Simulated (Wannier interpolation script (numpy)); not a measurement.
# Spin Hall conductivity of PdPt

PdPt, trigonal, space group R3̄m (No. 166), with a = 2.767 Å and c = 13.681 Å. The sum runs over 54 × 54 × 54 k-points of a Wannier model, built from a PBE run with spin–orbit coupling in the unnamed code on 6 × 6 × 6 points, with Fermi occupations at 300 K. The component σ^z_xy gives the flow along x of spin along z when the field points along y; the unit is (ħ/e) S/cm, and numbers given in ħ/2e are twice as large. Here x lies along a and z along c.

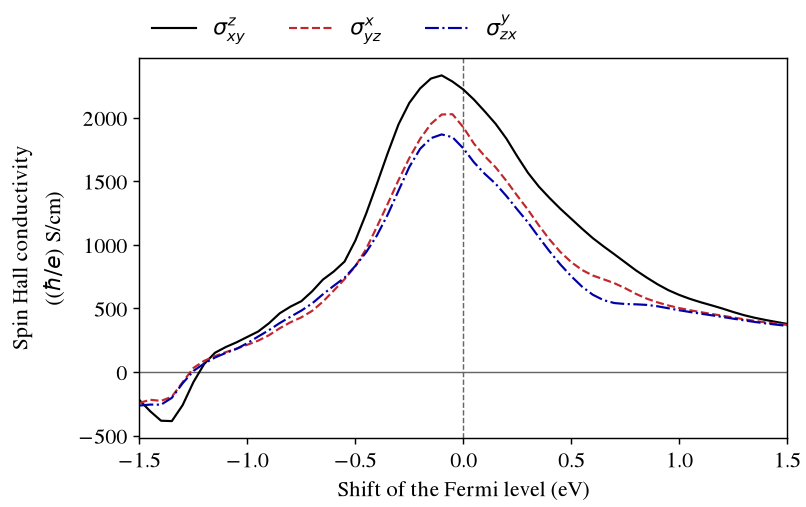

At the Fermi level the component σ^z_xy is 2220 (ħ/e) S/cm. Within 0.1 eV to either side it lies between 2050 and 2330 (ħ/e) S/cm. σ^z_xy changes sign at about −1.20 eV. Other potentials or Wannier functions can move such values by a tenth or more. The other components shown are σ^x_yz = 1930 and σ^y_zx = 1760 (ħ/e) S/cm at the Fermi level, so the response depends on how spin and current lie to the crystal axes. Moving along the axis means filling or emptying the same bands, so it only hints at what an alloy would do. Impurity scattering (skew scattering, side jump) isn't included. The structure is taken as given: this run doesn't tell whether it is the form that the compound takes at room conditions.

Values given without a source come from calculations.

Cost of the run (Wannier interpolation script, sums over meshes up to 54×54×54, PBE, spin-orbit, PdPt, 2 atoms, k-mesh 6×6×6, cutoff 420 eV): 78 s of wall time on 4 threads of Intel Xeon Platinum 8375C at 2.90GHz (Ice Lake), shared host. The earlier runs whose files it reads are not counted.
